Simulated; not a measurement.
# BH₉O₃Si₃: a spread of methods and bases

How do the results and run time of BH₉O₃Si₃ respond when the settings are drawn wide?

Program: an electronic-structure code, Gaussian basis. Level of theory: the settings change from run to run. These are calculated values, not measurements.

### Step 1. The geometry

The structure was relaxed beforehand with PBE0-D4 in a triple-zeta def2 set.

SMILES `[SiH3]OB(O[SiH3])O[SiH3]`, 16 atoms, charge 0, spin multiplicity 1.

Atoms are counted from 1 here; the program's logs count them from 0.

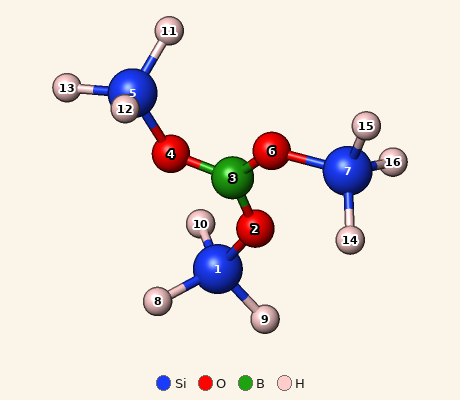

The geometry (silicon blue, oxygen red, boron green, hydrogen pink); atoms are numbered from 1 in the order of the file.

### Step 2. SVWN5/6-31G*

Set apart from the defaults: coordinates scaled by 1.25, density fitting with cc-pVTZ-jkfit, a grid of angular degree 23.

Contents of in.yaml:

```yaml
crystal:
  periodic: [false, false, false]
  atoms:
    - {symbol: Si, position_ang: [1.662269, 0.653444, 2.907039]}
    - {symbol: O, position_ang: [0.031446, 0.341736, 1.672253]}
    - {symbol: B, position_ang: [-0.002285, -0.003025, 0.003516]}
    - {symbol: O, position_ang: [1.455707, -0.130402, -0.869776]}
    - {symbol: Si, position_ang: [1.743134, -0.533526, -2.878794]}
    - {symbol: O, position_ang: [-1.493942, -0.220117, -0.791753]}
    - {symbol: Si, position_ang: [-3.410594, -0.124890, -0.017865]}
    - {symbol: H, position_ang: [2.746178, -0.851471, 2.939844]}
    - {symbol: H, position_ang: [0.980448, 0.976885, 4.597950]}
    - {symbol: H, position_ang: [2.640962, 2.119314, 2.329047]}
    - {symbol: H, position_ang: [0.924627, 0.762625, -3.923139]}
    - {symbol: H, position_ang: [1.063461, -2.205595, -3.306565]}
    - {symbol: H, position_ang: [3.573382, -0.506147, -3.158354]}
    - {symbol: H, position_ang: [-3.640937, -1.408855, 1.300854]}
    - {symbol: H, position_ang: [-4.559624, -0.458663, -1.431023]}
    - {symbol: H, position_ang: [-3.742607, 1.560435, 0.682266]}
basis:
  gaussian: {orbitals: "6-31G*", fitting: {mean_field: cc-pVTZ-jkfit}, final_grid: {core_spheres: 8, valence_spheres: 7, degree: 23}}
hamiltonian: {xc: {name: SVWN5}}
output: {forces: true}
```

Started as:

```console
$ dft run in.yaml --threads 2 --pin off --events-out ev --progress --plain --max-ram 20480MiB --backend cpu
```

The log of the run:

```text
Functional definition: SVWN5
  name "SVWN5"
  cite "Dirac, Proc. Camb. Phil. Soc. 26, 376 (1930) doi:10.1017/S0305004100016108"
  cite "Slater, Phys. Rev. 81, 385 (1951) doi:10.1103/PhysRev.81.385"
  cite "Vosko, Wilk & Nusair, Can. J. Phys. 58, 1200 (1980) doi:10.1139/p80-159"
  exchange = slater_x
  correlation = vwn5_c
949 factors; integrals over basis functions are off by at most 2.0e-1 eV
mean field evaluation 1: about -30425.1385 eV, gradient 8.7e1 eV
mean field evaluation 2: about -30116.1873 eV, gradient 2.8e2 eV
mean field evaluation 4: about -30436.9927 eV, gradient 2.7e1 eV
mean field evaluation 8: about -30439.7799 eV, gradient 2.6e-1 eV
mean field evaluation 16: about -30439.7833 eV, gradient 3.7e-4 eV
mean field -30439.78330270 eV, -1118.6414035479 hartree, gradient 6.1e-5 eV, S^2 0.000000; 0 other end points of the search recorded, 0 dependent functions left out
the calculation of the forces begins
reference -30439.78337081 eV, -1118.6414060509 hartree; 40, 40 occupied and 95, 95 virtual orbitals, 949 factors
Total energy: -30439.78337081 eV, -1118.6414060509 hartree
Atom 0 at     1.662269     0.653444     2.907039 Å, force    -0.748700    -0.277202    -1.216624 eV/Å
Atom 1 at     0.031446     0.341736     1.672253 Å, force     2.394606    -0.576925    -3.211833 eV/Å
Atom 2 at    -0.002285    -0.003025     0.003516 Å, force     0.000230     0.002322    -0.000218 eV/Å
Atom 3 at     1.455707    -0.130402    -0.869776 Å, force    -4.017450    -0.228005    -0.409938 eV/Å
Atom 4 at     1.743134    -0.533526    -2.878794 Å, force    -0.704242     0.232732     1.255567 eV/Å
Atom 5 at    -1.493942    -0.220117    -0.791753 Å, force     1.624378     0.810076     3.617109 eV/Å
Atom 6 at    -3.410594    -0.124890    -0.017865 Å, force     1.451749     0.043026    -0.034430 eV/Å
Atom 7 at     2.746178    -0.851471     2.939844 Å, force    -1.709043     2.327265    -0.037519 eV/Å
Atom 8 at     0.980448     0.976885     4.597950 Å, force     0.925777    -0.531187    -2.743920 eV/Å
Atom 9 at     2.640962     2.119314     2.329047 Å, force    -1.546495    -2.263837     0.906434 eV/Å
Atom 10 at     0.924627     0.762625    -3.923139 Å, force     1.293112    -1.997664     1.635691 eV/Å
Atom 11 at     1.063461    -2.205595    -3.306565 Å, force     1.078322     2.589866     0.683490 eV/Å
Atom 12 at     3.573382    -0.506147    -3.158354 Å, force    -2.881159    -0.008981     0.606115 eV/Å
Atom 13 at    -3.640937    -1.408855     1.300854 Å, force     0.363078     1.977568    -2.073361 eV/Å
Atom 14 at    -4.559624    -0.458663    -1.431023 Å, force     1.955716     0.513015     2.140642 eV/Å
Atom 15 at    -3.742607     1.560435     0.682266 Å, force     0.520120    -2.612069    -1.117204 eV/Å
Dipole moment:     0.000253     0.000809    -0.000223 e Å
```

It took 2.4 s on 2 threads of AMD EPYC 7R13, shared host.

Largest force 4.048 eV/Å, dipole 0.00 D.

### Step 3. wPBEh/ANO-RCC-VTZP

Contents of in.yaml:

```yaml
crystal:
  periodic: [false, false, false]
  atoms:
    - {symbol: Si, position_ang: [1.329815, 0.522755, 2.325631]}
    - {symbol: O, position_ang: [0.025157, 0.273389, 1.337802]}
    - {symbol: B, position_ang: [-0.001828, -0.002420, 0.002813]}
    - {symbol: O, position_ang: [1.164566, -0.104322, -0.695820]}
    - {symbol: Si, position_ang: [1.394507, -0.426820, -2.303035]}
    - {symbol: O, position_ang: [-1.195154, -0.176094, -0.633403]}
    - {symbol: Si, position_ang: [-2.728475, -0.099912, -0.014292]}
    - {symbol: H, position_ang: [2.196942, -0.681176, 2.351876]}
    - {symbol: H, position_ang: [0.784358, 0.781508, 3.678360]}
    - {symbol: H, position_ang: [2.112770, 1.695452, 1.863238]}
    - {symbol: H, position_ang: [0.739701, 0.610100, -3.138511]}
    - {symbol: H, position_ang: [0.850769, -1.764476, -2.645252]}
    - {symbol: H, position_ang: [2.858705, -0.404918, -2.526683]}
    - {symbol: H, position_ang: [-2.912750, -1.127084, 1.040683]}
    - {symbol: H, position_ang: [-3.647699, -0.366930, -1.144819]}
    - {symbol: H, position_ang: [-2.994085, 1.248348, 0.545813]}
basis:
  gaussian: {orbitals: ANO-RCC-VTZP}
hamiltonian: {xc: {name: wPBEh}}
```

Started as:

```console
$ dft run in.yaml --threads 2 --pin off --events-out ev --progress --plain --max-ram 20480MiB --backend cuda --devices 0, --max-vram 18GiB
```

The log of the run:

```text
Functional definition: wPBEh
  name "wPBEh"
  cite "Heyd, Scuseria & Ernzerhof, J. Chem. Phys. 118, 8207 (2003) doi:10.1063/1.1564060"
  cite "Krukau, Vydrov, Izmaylov & Scuseria, J. Chem. Phys. 125, 224106 (2006) doi:10.1063/1.2404663"
  cite "Heyd & Scuseria, J. Chem. Phys. 120, 7274 (2004) doi:10.1063/1.1668634"
  cite "Ernzerhof & Perdew, J. Chem. Phys. 109, 3313 (1998) doi:10.1063/1.476928"
  cite "Perdew, Burke & Ernzerhof, Phys. Rev. Lett. 77, 3865 (1996) doi:10.1103/PhysRevLett.77.3865"
  parent pbe
  parameter a = 0.25
  parameter omega = 0.11/bohr
  exchange = wpbe_x - a*pbe_x_sr(omega) + a*exact_x_sr(omega)
  correlation = pbe_c
2520 factors; their error is unknown
198 factors; integrals over basis functions are off by at most 1.0e-6 eV
mean field evaluation 1: about -30636.3528 eV, gradient 8.0e1 eV
mean field evaluation 2: about -30617.4635 eV, gradient 1.3e2 eV
mean field evaluation 4: about -30646.2815 eV, gradient 3.3e0 eV
mean field evaluation 8: about -30646.5621 eV, gradient 4.3e-2 eV
mean field -30646.56211921 eV, -1126.2403848950 hartree, gradient 2.8e-5 eV, S^2 0.000000; 0 other end points of the search recorded, 0 dependent functions left out
reference -30646.56218062 eV, -1126.2403871518 hartree; 40, 40 occupied and 308, 308 virtual orbitals, 2520 factors
Total energy: -30646.56218062 eV, -1126.2403871518 hartree
Relativity: scalar
```

Run time: 10 s. Hardware: 1 × H100 (card shared with other runs) with 2 threads of AMD EPYC 7R13, shared host; peak host memory 1.2 GiB.

### Step 4. revPBE/def2-SVPD

Options: multiplicity 3, D4 dispersion.

Changes to in.yaml since step 3:

```diff
@@ -20,3 +20,5 @@
 basis:
-  gaussian: {orbitals: ANO-RCC-VTZP}
-hamiltonian: {xc: {name: wPBEh}}
+  gaussian: {orbitals: def2-SVPD}
+magnetization: {spin_polarized: true, initial_magnetization: 2}
+hamiltonian: {xc: {name: revPBE}, dispersion: d4}
+output: {forces: true}
```

Started as:

```console
$ dft run in.yaml --threads 2 --pin off --events-out ev --progress --plain --max-ram 20480MiB --backend cpu
```

The log of the run:

```text
Functional definition: revPBE
  name "revPBE"
  cite "Zhang & Yang, Phys. Rev. Lett. 80, 890 (1998) doi:10.1103/PhysRevLett.80.890"
  cite "Perdew, Burke & Ernzerhof, Phys. Rev. Lett. 77, 3865 (1996) doi:10.1103/PhysRevLett.77.3865"
  parameter kappa = 1.245
  parameter beta = 0.06672455060314922
  exchange = pbe_x(kappa = kappa, mu = beta*pi^2/3)
  correlation = pbe_c(beta = beta)
1974 factors; their error is unknown
mean field evaluation 1: about -30556.7125 eV, gradient 6.8e1 eV
mean field evaluation 2: about -30155.8373 eV, gradient 2.6e2 eV
mean field evaluation 4: about -30557.6324 eV, gradient 5.9e1 eV
mean field evaluation 8: about -30576.2818 eV, gradient 1.0e1 eV
mean field evaluation 16: about -30577.0866 eV, gradient 3.7e0 eV
mean field evaluation 32: about -30577.1372 eV, gradient 2.4e-6 eV
mean field evaluation 64: about -30577.0585 eV, gradient 6.9e-1 eV
mean field evaluation 96: about -30577.1372 eV, gradient 7.7e-6 eV
mean field evaluation 128: about -30576.8491 eV, gradient 1.8e0 eV
mean field evaluation 160: about -30574.3254 eV, gradient 1.4e1 eV
mean field evaluation 192: about -30576.8907 eV, gradient 4.5e0 eV
mean field evaluation 224: about -30576.7975 eV, gradient 1.1e0 eV
mean field -30577.13723076 eV, -1123.6890673025 hartree, gradient 7.7e-6 eV, S^2 2.001885; 20 other end points of the search recorded, 0 dependent functions left out
the calculation of the forces begins
reference -30577.13733249 eV, -1123.6890710410 hartree; 41, 39 occupied and 192, 194 virtual orbitals, 1974 factors
Total energy: -30578.30547216 eV, -1123.7319993819 hartree
Atom 0 at     1.329815     0.522755     2.325631 Å, force     0.779311     0.299393     1.319119 eV/Å
Atom 1 at     0.025157     0.273389     1.337802 Å, force    -1.463036    -0.102567    -0.248078 eV/Å
Atom 2 at    -0.001828    -0.002420     0.002813 Å, force     0.519041     0.130524     0.546802 eV/Å
Atom 3 at     1.164566    -0.104322    -0.695820 Å, force     0.471339     0.232616     1.075046 eV/Å
Atom 4 at     1.394507    -0.426820    -2.303035 Å, force     0.785048    -0.287058    -1.645495 eV/Å
Atom 5 at    -1.195154    -0.176094    -0.633403 Å, force     1.012835    -0.220373    -1.240154 eV/Å
Atom 6 at    -2.728475    -0.099912    -0.014292 Å, force    -2.569033    -0.109743    -0.081699 eV/Å
Atom 7 at     2.196942    -0.681176     2.351876 Å, force     0.373190    -0.387777    -0.153635 eV/Å
Atom 8 at     0.784358     0.781508     3.678360 Å, force    -0.156881     0.040337     0.223516 eV/Å
Atom 9 at     2.112770     1.695452     1.863238 Å, force     0.348045     0.319972    -0.299223 eV/Å
Atom 10 at     0.739701     0.610100    -3.138511 Å, force    -0.330556     0.278604    -0.228809 eV/Å
Atom 11 at     0.850769    -1.764476    -2.645252 Å, force    -0.300024    -0.384120    -0.090831 eV/Å
Atom 12 at     2.858705    -0.404918    -2.526683 Å, force     0.283764     0.018885     0.050132 eV/Å
Atom 13 at    -2.912750    -1.127084     1.040683 Å, force     0.147546    -0.329415     0.610564 eV/Å
Atom 14 at    -3.647699    -0.366930    -1.144819 Å, force    -0.018501    -0.055042    -0.263328 eV/Å
Atom 15 at    -2.994085     1.248348     0.545813 Å, force     0.117911     0.555764     0.426074 eV/Å
Dipole moment:     0.068761     0.006381     0.022172 e Å
```

Run time: 2.9 min. Hardware: 2 threads of AMD EPYC 7R13, shared host; peak memory 1.1 GiB.

Largest force 2.573 eV/Å, dipole 0.35 D, ⟨S²⟩ 2.002.

### Step 5. B3LYP5/def2-TZVPP

Set apart from the defaults: charge +1, multiplicity 2.

Changes to in.yaml since step 4:

```diff
@@ -20,5 +20,6 @@
 basis:
-  gaussian: {orbitals: def2-SVPD}
-magnetization: {spin_polarized: true, initial_magnetization: 2}
-hamiltonian: {xc: {name: revPBE}, dispersion: d4}
+  gaussian: {orbitals: def2-TZVPP}
+total_charge: 1
+magnetization: {spin_polarized: true, initial_magnetization: 1}
+hamiltonian: {xc: {name: B3LYP5}}
 output: {forces: true}
```

Started as:

```console
$ dft run in.yaml --threads 2 --pin off --events-out ev --progress --plain --max-ram 20480MiB --backend cuda --devices 0, --max-vram 18GiB
```

The log of the run:

```text
Functional definition: B3LYP5
  name "B3LYP5"
  cite "Stephens, Devlin, Chabalowski & Frisch, J. Phys. Chem. 98, 11623 (1994) doi:10.1021/j100096a001"
  cite "Becke, Phys. Rev. A 38, 3098 (1988) doi:10.1103/PhysRevA.38.3098"
  cite "Lee, Yang & Parr, Phys. Rev. B 37, 785 (1988) doi:10.1103/PhysRevB.37.785"
  cite "Vosko, Wilk & Nusair, Can. J. Phys. 58, 1200 (1980) doi:10.1139/p80-159"
  parameter a0 = 0.2
  parameter ax = 0.72
  parameter ac = 0.81
  exchange = (1 - a0 - ax)*slater_x + ax*b88_x + a0*exact_x
  correlation = (1 - ac)*vwn5_c + ac*lyp_c
2026 factors; their error is unknown
mean field evaluation 1: about -30569.8491 eV, gradient 8.0e1 eV
mean field evaluation 2: about -30483.2374 eV, gradient 1.6e2 eV
mean field evaluation 4: about -30586.2524 eV, gradient 3.0e1 eV
mean field evaluation 8: about -30590.7357 eV, gradient 4.8e0 eV
mean field evaluation 16: about -30591.0798 eV, gradient 2.2e0 eV
mean field evaluation 32: about -30591.2753 eV, gradient 2.0e-5 eV
mean field evaluation 64: about -30591.1594 eV, gradient 4.3e0 eV
mean field evaluation 96: about -30591.2470 eV, gradient 4.8e-1 eV
mean field -30591.27533644 eV, -1124.2086331031 hartree, gradient 6.2e-6 eV, S^2 0.755439; 10 other end points of the search recorded, 0 dependent functions left out
the calculation of the forces begins
reference -30591.27573567 eV, -1124.2086477745 hartree; 40, 39 occupied and 336, 337 virtual orbitals, 2026 factors
Total energy: -30591.27573567 eV, -1124.2086477745 hartree
Atom 0 at     1.329815     0.522755     2.325631 Å, force    -0.324176     0.232650     1.199108 eV/Å
Atom 1 at     0.025157     0.273389     1.337802 Å, force    -0.216416    -0.077723    -0.343010 eV/Å
Atom 2 at    -0.001828    -0.002420     0.002813 Å, force     0.519332     0.141052     0.580474 eV/Å
Atom 3 at     1.164566    -0.104322    -0.695820 Å, force    -0.289130    -0.030675    -0.036780 eV/Å
Atom 4 at     1.394507    -0.426820    -2.303035 Å, force     1.292829    -0.049067    -0.700069 eV/Å
Atom 5 at    -1.195154    -0.176094    -0.633403 Å, force     0.112017     0.022341     0.070233 eV/Å
Atom 6 at    -2.728475    -0.099912    -0.014292 Å, force    -1.375128    -0.221922    -0.808753 eV/Å
Atom 7 at     2.196942    -0.681176     2.351876 Å, force     0.198249    -0.135653    -0.247059 eV/Å
Atom 8 at     0.784358     0.781508     3.678360 Å, force     0.068801    -0.044916    -0.233228 eV/Å
Atom 9 at     2.112770     1.695452     1.863238 Å, force     0.192305     0.041669    -0.284019 eV/Å
Atom 10 at     0.739701     0.610100    -3.138511 Å, force    -0.265419     0.039331     0.002742 eV/Å
Atom 11 at     0.850769    -1.764476    -2.645252 Å, force    -0.258970    -0.080862     0.022549 eV/Å
Atom 12 at     2.858705    -0.404918    -2.526683 Å, force    -0.242635    -0.005335     0.074736 eV/Å
Atom 13 at    -2.912750    -1.127084     1.040683 Å, force     0.192816    -0.039724     0.286551 eV/Å
Atom 14 at    -3.647699    -0.366930    -1.144819 Å, force     0.208606     0.043529     0.172493 eV/Å
Atom 15 at    -2.994085     1.248348     0.545813 Å, force     0.186919     0.165306     0.244034 eV/Å
Dipole moment:    -0.189943    -0.009352    -0.003252 e Å
```

Run time: 16 s. Hardware: 1 × H100 (card shared with other runs) with 2 threads of AMD EPYC 7R13, shared host; peak host memory 1 GiB.

Largest force 1.611 eV/Å, ⟨S²⟩ 0.755.

### Step 6. B3LYP/def2-mTZVPP

Set apart from the defaults: charge -1, multiplicity 2, restricted open-shell orbitals, atoms shaken by 0.08 Å, D3(BJ) dispersion.

Contents of in.yaml:

```yaml
crystal:
  periodic: [false, false, false]
  atoms:
    - {symbol: Si, position_ang: [1.287341, 0.405362, 2.187972]}
    - {symbol: O, position_ang: [0.028697, 0.284868, 1.350818]}
    - {symbol: B, position_ang: [0.062766, -0.117786, -0.044934]}
    - {symbol: O, position_ang: [1.176827, -0.196346, -0.596430]}
    - {symbol: Si, position_ang: [1.305100, -0.297014, -2.243126]}
    - {symbol: O, position_ang: [-1.223939, -0.161873, -0.610662]}
    - {symbol: Si, position_ang: [-2.754710, 0.033082, 0.100472]}
    - {symbol: H, position_ang: [2.175751, -0.626205, 2.201562]}
    - {symbol: H, position_ang: [0.833683, 0.710919, 3.757907]}
    - {symbol: H, position_ang: [2.103303, 1.711373, 1.703823]}
    - {symbol: H, position_ang: [0.762016, 0.649606, -3.065983]}
    - {symbol: H, position_ang: [0.859911, -1.715599, -2.626647]}
    - {symbol: H, position_ang: [2.740801, -0.304804, -2.519359]}
    - {symbol: H, position_ang: [-3.000321, -1.139728, 1.036524]}
    - {symbol: H, position_ang: [-3.700844, -0.335291, -1.159705]}
    - {symbol: H, position_ang: [-2.957358, 1.407467, 0.509205]}
basis:
  gaussian: {orbitals: def2-mTZVPP}
total_charge: -1
magnetization: {spin_polarized: false, initial_magnetization: 1}
hamiltonian: {xc: {name: B3LYP}, dispersion: d3bj}
output: {forces: true}
```

Started as:

```console
$ dft run in.yaml --threads 2 --pin off --events-out ev --progress --plain --max-ram 20480MiB --backend cpu
```

The log of the run:

```text
Functional definition: B3LYP
  name "B3LYP"
  cite "Stephens, Devlin, Chabalowski & Frisch, J. Phys. Chem. 98, 11623 (1994) doi:10.1021/j100096a001"
  cite "Becke, Phys. Rev. A 38, 3098 (1988) doi:10.1103/PhysRevA.38.3098"
  cite "Lee, Yang & Parr, Phys. Rev. B 37, 785 (1988) doi:10.1103/PhysRevB.37.785"
  cite "Vosko, Wilk & Nusair, Can. J. Phys. 58, 1200 (1980) doi:10.1139/p80-159"
  parameter a0 = 0.2
  parameter ax = 0.72
  parameter ac = 0.81
  exchange = (1 - a0 - ax)*slater_x + ax*b88_x + a0*exact_x
  correlation = (1 - ac)*vwn_rpa_c + ac*lyp_c
1896 factors; their error is unknown
mean field evaluation 1: about -30599.4302 eV, gradient 6.5e1 eV
mean field evaluation 2: about -30589.4516 eV, gradient 1.0e2 eV
mean field evaluation 4: about -30605.8515 eV, gradient 4.3e0 eV
mean field evaluation 8: about -30605.9149 eV, gradient 2.4e-1 eV
mean field evaluation 16: about -30606.0661 eV, gradient 6.7e-4 eV
mean field evaluation 32: about -30605.9188 eV, gradient 5.9e0 eV
mean field -30606.06612051 eV, -1124.7521843919 hartree, gradient 9.5e-6 eV, S^2 0.750000; 4 other end points of the search recorded, 0 dependent functions left out
the calculation of the forces begins
reference -30606.06651905 eV, -1124.7521990381 hartree; 41, 40 occupied and 176, 177 virtual orbitals, 1896 factors
Total energy: -30606.75592598 eV, -1124.7775342756 hartree
Atom 0 at     1.287341     0.405362     2.187972 Å, force     3.165918     4.897404     4.569111 eV/Å
Atom 1 at     0.028697     0.284868     1.350818 Å, force    -4.309018    -1.169626    -3.683212 eV/Å
Atom 2 at     0.062766    -0.117786    -0.044934 Å, force    -7.157622     1.041846     4.194229 eV/Å
Atom 3 at     1.176827    -0.196346    -0.596430 Å, force     4.638547    -0.324213    -1.913828 eV/Å
Atom 4 at     1.305100    -0.297014    -2.243126 Å, force     1.362895    -3.109064    -0.727192 eV/Å
Atom 5 at    -1.223939    -0.161873    -0.610662 Å, force     1.122534    -0.061070     0.099840 eV/Å
Atom 6 at    -2.754710     0.033082     0.100472 Å, force    -0.531267    -1.987726    -2.044913 eV/Å
Atom 7 at     2.175751    -0.626205     2.201562 Å, force     1.718487    -2.251661     0.057612 eV/Å
Atom 8 at     0.833683     0.710919     3.757907 Å, force     0.541812    -0.433165    -1.837441 eV/Å
Atom 9 at     2.103303     1.711373     1.703823 Å, force    -0.631085    -1.278089     0.668672 eV/Å
Atom 10 at     0.762016     0.649606    -3.065983 Å, force    -1.260285     1.783261    -1.447101 eV/Å
Atom 11 at     0.859911    -1.715599    -2.626647 Å, force    -0.037040     0.836665     0.166898 eV/Å
Atom 12 at     2.740801    -0.304804    -2.519359 Å, force     0.503582     0.180567     0.098302 eV/Å
Atom 13 at    -3.000321    -1.139728     1.036524 Å, force     0.154047     0.862769     0.025982 eV/Å
Atom 14 at    -3.700844    -0.335291    -1.159705 Å, force     0.874180     0.637629     1.303611 eV/Å
Atom 15 at    -2.957358     1.407467     0.509205 Å, force    -0.155685     0.374474     0.469432 eV/Å
Dipole moment:     0.109281     0.054847     0.212404 e Å
```

It took 28 s on 2 threads of AMD EPYC 7R13, shared host; peak memory 1.1 GiB.

Largest force 8.361 eV/Å.

(Part 1 of 2 ends here.)
